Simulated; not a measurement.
## Vibrations at H_i in Cs2S (Pnma)

Which modes are local to H_i in Cs2S (Pnma), and how do they shift with mass?

Program: an electronic-structure code. Level of theory: plane-wave PAW DFT, LDA; finite-displacement force constants among the atoms nearest to a defect, the others at rest. Results are calculated unless marked as measured.

**1. The starting structure**

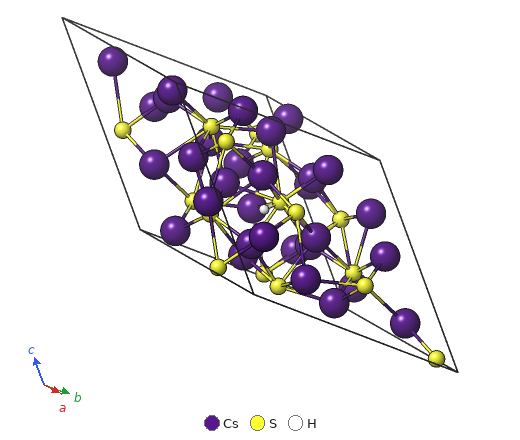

The starting structure, seen slightly off an axis (caesium purple, sulfur yellow, hydrogen white).

The cell holds 49 atoms: 32 Cs, 16 S and 1 H. Cell: a = 14.036 Å, b = 14.036 Å, c = 14.036 Å, α = 108.1°, β = 136.6°, γ = 87.9°. It derives from Cs2S (space group Pnma). Nearest the centre at fractional (0.257, 0.485, 0.478): S38 at 1.22 Å, H49 at 1.35 Å, Cs21 at 2.12 Å, Cs3 at 3.50 Å, Cs1 at 3.51 Å, Cs10 at 3.66 Å, Cs12 at 3.67 Å, S45 at 3.83 Å. The cell carries charge +1.

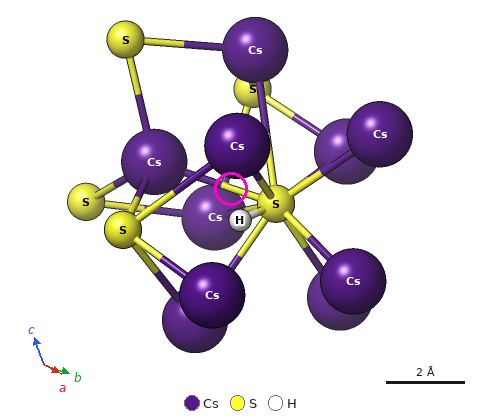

The atoms within 5 Å of the centre. A ring marks the centre wherever it is empty.

The cell's shortest repeat is 10.4 Å.

**2. Vibrational modes, charge +1**

Displacing only the atoms next to the defect is far cheaper than the whole cell and serves for modes that stay there; each atom costs up to six self-consistent solves.

The 5 atoms nearest to the defect's light atom are displaced in turn, the others stay at rest.

File phon.qp1/input.yaml:

```yaml
crystal:
  lattice:
    - [-8.24282101, 5.18628887, 10.1080325]
    - [8.24282101, -5.18628887, 10.1080325]
    - [8.24282101, 5.18628887, -10.1080325]
  atoms:
    - { symbol: Cs, position: [0.01136329944, 0.38908802179, 0.0830979269] }
    - { symbol: Cs, position: [0.0387641809, 0.90045144822, 0.6132426661] }
    - { symbol: Cs, position: [0.55477531732, 0.38907104512, 0.62647433805] }
    - { symbol: Cs, position: [0.53589524333, 0.90041336278, 0.11038589153] }
    - { symbol: Cs, position: [0.45812332609, 0.10054194281, 0.89119539814] }
    - { symbol: Cs, position: [0.46825441867, 0.60610906422, 0.38640835691] }
    - { symbol: Cs, position: [0.95904434353, 0.09839171519, 0.3878905326] }
    - { symbol: Cs, position: [0.96006246505, 0.60119711829, 0.88991931756] }
    - { symbol: Cs, position: [0.45550155226, 0.07467462134, 0.35703921446] }
    - { symbol: Cs, position: [0.46843313456, 0.57244293188, 0.87511598534] }
    - { symbol: Cs, position: [0.9662931401, 0.07472153393, 0.86777114757] }
    - { symbol: Cs, position: [0.9461317737, 0.57240057521, 0.35283138907] }
    - { symbol: Cs, position: [0.03409545489, 0.42713675036, 0.64169721708] }
    - { symbol: Cs, position: [0.0423423661, 0.9365807433, 0.14293129579] }
    - { symbol: Cs, position: [0.53334075103, 0.42650915103, 0.14203905075] }
    - { symbol: Cs, position: [0.54066760576, 0.93300131203, 0.64085430644] }
    - { symbol: Cs, position: [0.33784300254, 0.14277605457, 0.55635877198] }
    - { symbol: Cs, position: [0.33358923923, 0.64197248539, 0.04890168349] }
    - { symbol: Cs, position: [0.83505856929, 0.14270268713, 0.05346735861] }
    - { symbol: Cs, position: [0.84182124487, 0.64207084691, 0.55723092228] }
    - { symbol: Cs, position: [0.15228621512, 0.36233618659, 0.4588066167] }
    - { symbol: Cs, position: [0.16023110682, 0.85419235112, 0.94267981761] }
    - { symbol: Cs, position: [0.65716203672, 0.35912140601, 0.95070549245] }
    - { symbol: Cs, position: [0.66109263725, 0.86211122533, 0.44972357836] }
    - { symbol: Cs, position: [0.15992625735, 0.21431441934, 0.80598039519] }
    - { symbol: Cs, position: [0.15796986572, 0.71554243735, 0.29671817704] }
    - { symbol: Cs, position: [0.65702753318, 0.21428302569, 0.30311691697] }
    - { symbol: Cs, position: [0.66743311755, 0.71555865498, 0.80612746967] }
    - { symbol: Cs, position: [0.33840143489, 0.29002184418, 0.20036350494] }
    - { symbol: Cs, position: [0.33822886603, 0.78177694604, 0.69227106646] }
    - { symbol: Cs, position: [0.83913733257, 0.28199513125, 0.69156340943] }
    - { symbol: Cs, position: [0.83633069618, 0.79008158578, 0.20251855526] }
    - { symbol: S, position: [0.17865941792, 0.43799794207, 0.00573738645] }
    - { symbol: S, position: [0.18364739571, 0.93244130377, 0.50461930134] }
    - { symbol: S, position: [0.68099991842, 0.43802032796, 0.50804664451] }
    - { symbol: S, position: [0.67655543875, 0.9324189622, -0.00245280959] }
    - { symbol: S, position: [0.31417202339, 0.06506284249, 0.99961449846] }
    - { symbol: S, position: [0.31578969129, 0.55694892331, 0.48973060473] }
    - { symbol: S, position: [0.81786798333, 0.06322070172, 0.49408521694] }
    - { symbol: S, position: [0.81567998078, 0.5683538148, 1.00118581786] }
    - { symbol: S, position: [0.31695554988, 0.32066034929, 0.75862404186] }
    - { symbol: S, position: [0.31539329285, 0.82430343609, 0.25221720837] }
    - { symbol: S, position: [0.81076532597, 0.32054980456, 0.25239872949] }
    - { symbol: S, position: [0.82083558168, 0.82443822662, 0.75771004162] }
    - { symbol: S, position: [0.18529849454, 0.19816774105, 0.26154500475] }
    - { symbol: S, position: [0.18267609178, 0.67427853367, 0.74033873823] }
    - { symbol: S, position: [0.68354101241, 0.18422741194, 0.74924829202] }
    - { symbol: S, position: [0.67738618566, 0.67743581186, 0.24886628165] }
    - { symbol: H, position: [0.29530709178, 0.45750975243, 0.41092356474] }
  host:
    repeats: [1, 1, 1]
    atoms:
      - { symbol: Cs, position: [0.03741268, 0.39768655, 0.11027387] }
      - { symbol: Cs, position: [0.03741268, 0.89768655, 0.61027387] }
      # ... 46 more atoms of the perfect host
total_charge: 1
basis:
  ecutwfc: 520
  xc_grid: 2
hamiltonian:
  xc: lda
kpoints:
  mp_grid: { grid: [1, 1, 1] }
scf:
  occupations: { method: fermi_dirac, width: 0.01 }
  max_iter: 80
output: {}
checkpoint:
  read: "../qp1.relax_smeared.run"
  write: "../phon.qp1.run"
  compress: false
  write_wavefunctions: false
  write_every: 100000
phonons:
  supercell: [1, 1, 1]
  displaced_sites: [0, 2, 20, 37, 48]
```

Started as:

```
> dft run input.yaml --threads 4 --pin off --max-ram 7536MiB --backend cpu --events-out ev --progress --plain --runs-dir out
```

Numbers of over 12 decimals in the logs are rounded to 6 here.

Log:

```text
[... repeated set-up lines and file paths are left out, and long positions are rounded to six places ...]
Engine: dft, x86_64-unknown-linux-gnu
Pseudopotentials: kind: paw
Pseudopotential: Cs, paw, valence charge 9, recommended cutoff 420 eV (normal), Cs.paw
Pseudopotential: S, paw, valence charge 6, recommended cutoff 420 eV (normal), S.paw
Pseudopotential: H, paw, valence charge 1, recommended cutoff 420 eV (normal), H.paw
Functional definition: SPW92
  exchange = slater_x
  correlation = pw_c
Crystal: 49 atoms, lattice volume = 1728.459 Å³
Basis set: ecut = 520 eV, 46561 PW (Γ), exchange–correlation on 216×216×216 points (8 copies of the dense FFT grid, shifted against one another)
Bands: 241, of which v1, the nominal top of the filled ones, is band 192 counted from 1 (191 counted from 0)
Symmetry: 1 space group operations
k-points: 1
Non-local potential: Cs, projectors of the file, l = 0: 3, l = 1: 2, l = 2: 2, l = 3: 2
Non-local potential: S, projectors of the file, l = 0: 2, l = 1: 2, l = 2: 2
Non-local potential: H, projectors of the file, l = 0: 2, l = 1: 1
PAW form: soft (Blöchl's): semilocal exchange-correlation on the pseudo side does not see the compensation charge
PAW frozen core: Cs, regenerated for the run's functional, and the local potential with it (the file was generated under x = pbe(κ = 0.804, μ = 0.219515), c = pbe(β = 0.066725))
PAW frozen core: S, regenerated for the run's functional, and the local potential with it (the file was generated under x = pbe(κ = 0.804, μ = 0.219515), c = pbe(β = 0.066725))
PAW one-centre angular grid: Cs, 194 points (default); XC on 64 Gauss nodes
PAW one-centre angular grid: S, 110 points (default); XC on 64 Gauss nodes
PAW one-centre angular grid: H, 110 points (default); XC on 64 Gauss nodes
Initial density: read from a saved state, or passed on in memory by an earlier SCF of this step, an earlier step, the calling program or the single point that the run made first
Initial wavefunctions: those read from a saved state, or passed on in memory by an earlier step or the calling program
Functional: x = slater, c = lda
iter 1 solved again at ethr=6.21e-12 eV; its pass at ethr=3.10e-3 eV (dr2=2.38e-8 eV) is discarded
SCF iter   1: F=—  HF=-190144.549226 eV  |F-HF|=—  |Δ(HF+E_count)|=         —  Δρ=9.23e-7  dr2=2.39e-8  ethr=6.21e-12  ⟨swp⟩=3.0  Hψ=676  notcnv=0
preconditioner: auto → Resta (q_TF=auto, 2.123 Å⁻¹)  ε∞=3.6  [insulator: Δε(μ)=2.147 eV  Ē_g=9.826 eV  σ=0.010 eV  W_gap=1.00  n_scr=284 (ndim 8)  ℏωp=16.0 eV  f_vac=0.000  D(μ)=0.00/eV (n_scr^D=0)  ε∞_Penn≈3.6]
SCF iter   2: F=—  HF=-190144.549226 eV  |F-HF|=—  |Δ(HF+E_count)|=  7.86e-10  Δρ=5.19e-7  dr2=8.06e-9  ethr=6.21e-12  ⟨swp⟩=2.0  Hψ=288  notcnv=0
SCF iter   3: F=—  HF=-190144.549226 eV  |F-HF|=—  |Δ(HF+E_count)|=  6.11e-10  Δρ=1.82e-7  dr2=1.22e-9  ethr=2.10e-12  ⟨swp⟩=2.0  Hψ=370  notcnv=0
SCF iter   4: F=-190144.549226 eV  HF=-190144.549226 eV  |F-HF|=2.91e-11  |Δ(HF+E_count)|=  1.16e-10  Δρ=3.63e-8  dr2=2.71e-11  ethr=1.00e-12  ⟨swp⟩=4.0  Hψ=918  notcnv=0
SCF 1 converged in 4 iterations: F = -190144.549226 eV  dr2 = 2.71e-11
[...]
SCF 2 converged in 7 iterations: F = -190144.549222 eV  dr2 = 2.25e-12
[...]
SCF 3 converged in 4 iterations: F = -190144.549220 eV  dr2 = 6.31e-13
[...]
SCF 4 converged in 7 iterations: F = -190144.549218 eV  dr2 = 1.47e-12
[...]
SCF 5 converged in 4 iterations: F = -190144.549222 eV  dr2 = 6.58e-13
[...]
SCF 6 converged in 7 iterations: F = -190144.549223 eV  dr2 = 1.51e-12
[...]
SCF 7 converged in 4 iterations: F = -190144.549219 eV  dr2 = 6.79e-13
[...]
SCF 8 converged in 7 iterations: F = -190144.549219 eV  dr2 = 2.17e-12
[...]
SCF 9 converged in 4 iterations: F = -190144.549220 eV  dr2 = 6.53e-13
[...]
SCF 10 converged in 7 iterations: F = -190144.549217 eV  dr2 = 1.56e-12
[...]
SCF 11 converged in 4 iterations: F = -190144.549217 eV  dr2 = 7.27e-13
[...]
SCF 12 converged in 7 iterations: F = -190144.549215 eV  dr2 = 1.72e-12
[...]
SCF 13 converged in 3 iterations: F = -190144.549217 eV  dr2 = 5.62e-12
[...]
SCF 14 converged in 8 iterations: F = -190144.549169 eV  dr2 = 7.53e-13
[...]
SCF 27 converged in 4 iterations: F = -190144.549219 eV  dr2 = 6.35e-13
[...]
SCF 28 converged in 7 iterations: F = -190144.549218 eV  dr2 = 1.24e-12
[...]
SCF 29 converged in 4 iterations: F = -190144.549222 eV  dr2 = 5.68e-13
[...]
SCF 30 converged in 7 iterations: F = -190144.549223 eV  dr2 = 1.40e-12
[...]
SCF 31 converged in 4 iterations: F = -190144.549218 eV  dr2 = 6.96e-13
SCF converged after 4 iterations
Free energy (F): -190144.549226 eV
Harris-Foulkes:  -190144.549226 eV  (|F-HF|=2.91e-11)
Internal energy: -190144.549226 eV  (E = F + TS)
E sigma→0 (E₀):  -190144.549226 eV
Fermi energy:    6.819102 eV
--- Per-component energies (eV) ---
  E_band       = -1087.236939
  E_kinetic    = 6329.553335
  E_local      = -8018.236906  (includes V_loc(G=0)·N_el)
  E_nonlocal   = 1515.575192
  E_hartree    = 2714.017689
  E_xc         = -7112.685528
  E_vxc        = -5512.085596  (∫ρ·V_xc dr)
  E_paw        = -165994.531152  (= ΣΔE_a)
  E_vpaw       = -830.078087  (= ΣTr[D̂ρ^β])
  E_aug_tail   = -0.000282  (compensation charges beyond the density's cutoff)
  E_ewald      = -19589.350535
  E_core_change = 11.108961  (= ΣΔE_core)
  E_smearing   = -0.000000  (= −TS)
  E_closure    = 0.000000  (closes the sum)
  E_deformation_potential = 13.676452  (in the stress; not in F)
  Σ components = -190144.549226   (vs F -190144.549226, Δ=0.00e0)
--- Forces (eV/Å), atoms counted from 1 ---
  atom   1  Cs     0.00037192    -0.00087841     0.00089763
  atom   2  Cs    -0.00048457     0.00042840     0.00017046
  atom   3  Cs     0.00082058    -0.00091264     0.00107263
  [... 6 atoms left out ...]
  atom  10  Cs    -0.00047387    -0.00154201     0.00026966
  [... 1 atom left out ...]
  atom  12  Cs    -0.00026517     0.00058949     0.00008661
  [... 8 atoms left out ...]
  atom  21  Cs    -0.00033058    -0.00001235    -0.00032293
  [... 6 atoms left out ...]
  atom  28  Cs    -0.00019961     0.00065545    -0.00240494
  [... 1 atom left out ...]
  atom  30  Cs    -0.00007133     0.00012157    -0.00165161
  [... 7 atoms left out ...]
  atom  38  S     -0.00067051     0.00023599    -0.00367626
  [... 6 atoms left out ...]
  atom  45  S      0.00088452    -0.00015397    -0.00222412
  [... 3 atoms left out ...]
  atom  49  H      0.00233348     0.00016503     0.00327308
  max |Σ_I F_I| component: 1.30e-6 eV/Å
--- Band table (eV) ---
  k-point 0: bands = ["-15.8111", "-15.7461", "-15.6957", "-15.6800", [... 233 left out ...] "10.1677", "10.2018", "10.2284", "10.2307"]
--- Phonons: 30 displaced members + reference (amplitude 0.0025 Å, Σ member SCF iterations 164) ---
  symmetry images taken by strict's conditions (phonons.symmetry_images: auto; settled by no image being taken that strict refuses)
  force constants formed among 5 of 49 sites (Cs 0, Cs 2, Cs 20, S 37, H 48); the other 44 at rest. The modes move the named sites alone.
  the frequencies, the zero-point energy and the sums are of the block with the acoustic sum rule laid on its rows. Row sums over every site: 6.5e-5 eV/Å² at the most
  transpose residual: 1.6e-4 eV/Å²
  largest component of a force at the reference: 3.7e-3 eV/Å on a named site, 4.4e-3 eV/Å on a site at rest
  frequencies among the named sites at Γ of the cell (cm⁻¹): 47.71 48.63 52.18 58.05 60.38 60.43 64.67 70.75 74.94 99.68 112.74 152.30 378.20 467.67 2469.08
  unstable modes among the named sites: 0
  frequencies as built, with no sum rule (cm⁻¹): 47.71 48.63 52.18 58.05 60.38 60.43 64.67 70.75 74.94 99.68 112.74 152.30 378.19 467.67 2469.08
  zero-point energy: 0.261446 eV/cell   skipped modes (ω ≤ 0): 0
  not written: the harmonic force-constant file, the file of eigenvectors (these modes' are written with the force constants), the density of states and the dispersion, which are of every site
```

The job ended after 2.5 min (4 threads of Intel Xeon 6975P-C (Granite Rapids), shared host; peak memory 2.2 GiB).

Frequencies (cm⁻¹): 48, 49, 52, 58, 60, 60, 65, 71, 75, 100, 113, 152, 378, 468, 2469.

The highest modes, neighbours within 0.3 cm⁻¹ together, with the atoms that hold the largest share of the mass-weighted motion:

| mode (cm⁻¹) | modes | mostly on | share |
| --- | --- | --- | --- |
| 2469 | 1 | H49 | 0.97 |
| 468 | 1 | H49 | 1.00 |
| 378 | 1 | H49 | 0.98 |
| 152 | 1 | S38 | 0.89 |
| 113 | 1 | S38 | 0.99 |
| 100 | 1 | S38 | 0.94 |
| 75 | 1 | Cs21 | 0.96 |
| 71 | 1 | Cs21 | 0.81 |
| 65 | 1 | 3 Cs atoms | 1.00 |
| 60 | 2 | 3 Cs atoms | 0.99 |
| 58 | 1 | 3 Cs atoms | 0.94 |

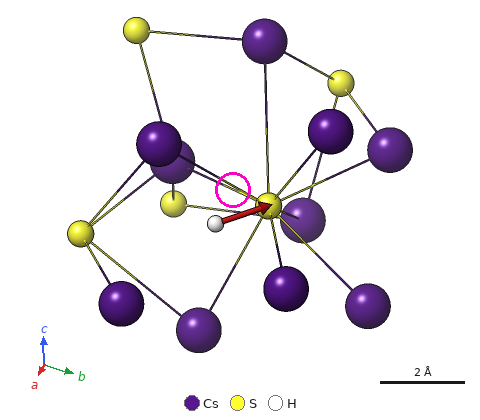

Displacements in the mode at 2469 cm⁻¹; arrows are exaggerated. A ring marks the centre wherever it is empty.

The same force constants with one atom's mass changed (harmonic; one of equivalent atoms and modes; a selection: the three modes with most weight on each atom were tried, and rows pass where the shift fits the atom's share). 0.113 u is the muon, whose zero-point motion makes the harmonic value poor.

| atom | mass (u) | new mass (u) | mode (cm⁻¹) | with the new mass (cm⁻¹) | old over new |
| --- | --- | --- | --- | --- | --- |
| H49 | 1.008 | 0.113 | 2469 | 7259 | 0.340 |
| H49 | 1.008 | 0.113 | 468 | 1392 | 0.336 |
| H49 | 1.008 | 0.113 | 378 | 1118 | 0.338 |
| H49 | 1.008 | 2.014 | 2469 | 1774 | 1.392 |
| H49 | 1.008 | 2.014 | 468 | 332 | 1.411 |
| H49 | 1.008 | 2.014 | 378 | 270 | 1.398 |
| H49 | 1.008 | 3.016 | 2469 | 1471 | 1.678 |
| H49 | 1.008 | 3.016 | 468 | 271 | 1.723 |
| H49 | 1.008 | 3.016 | 378 | 224 | 1.688 |
| S38 | 32.060 | 33.968 | 152 | 148 | 1.026 |
| S38 | 32.060 | 33.968 | 113 | 110 | 1.028 |
| S38 | 32.060 | 33.968 | 100 | 97 | 1.028 |

**3. Outcome**

| Quantity | Value |
| --- | --- |
| atoms displaced | 5 |
| highest modes | 2469, 468, 378, 152 cm⁻¹ |
| highest mode lies on | H49, share 0.97 |

The highest mode among the displaced atoms lies at 2469 cm⁻¹, with a share of 0.97 on H49. More than 3 % above the host's highest zone-centre mode (216 cm⁻¹, from a linear-response run of the host's unit cell, which may be at another functional or a lower cutoff, so it is good to some per cent) lie 2469 cm⁻¹ (H49), 468 cm⁻¹ (H49), 378 cm⁻¹ (H49). A mode above the host's spectrum can't spread into the crystal, and holding atoms can only lower the highest mode, so that one is local unless the host has higher modes off the zone centre. In the relaxed cell the nearest neighbours of H49 are S38 at 1.37 Å, Cs1 at 2.98 Å and Cs3 at 2.98 Å. Deuterium moves the 2469 cm⁻¹ mode to 1774 cm⁻¹, a ratio of 1.392 against √2 = 1.414 for a hydrogen on a fixed wall. These values are harmonic: anharmonicity lowers a free stretch of hydrogen by some per cent, and for hydrogen in a short hydrogen bond or a bridge it is much larger. Limits: harmonic modes at zero temperature, the far atoms held, one cell of 49 atoms sampled at the zone centre, and LDA's own bond lengths, which move frequencies by a few per cent.

[Logs are printed without paths, hosts, clocks, repeated set-up lines and the standing remarks that a program may print on its own settings, such as how far it seeks lower states.]

[Hosts, paths, dates, database ids (printed as entryN), source tags and the programs' standing remarks are cut or masked in the printed files.]

[For some hosts the program warned that the k-mesh of the response run may be too coarse for force constants and the static dielectric constant; such warnings are not shown here.]
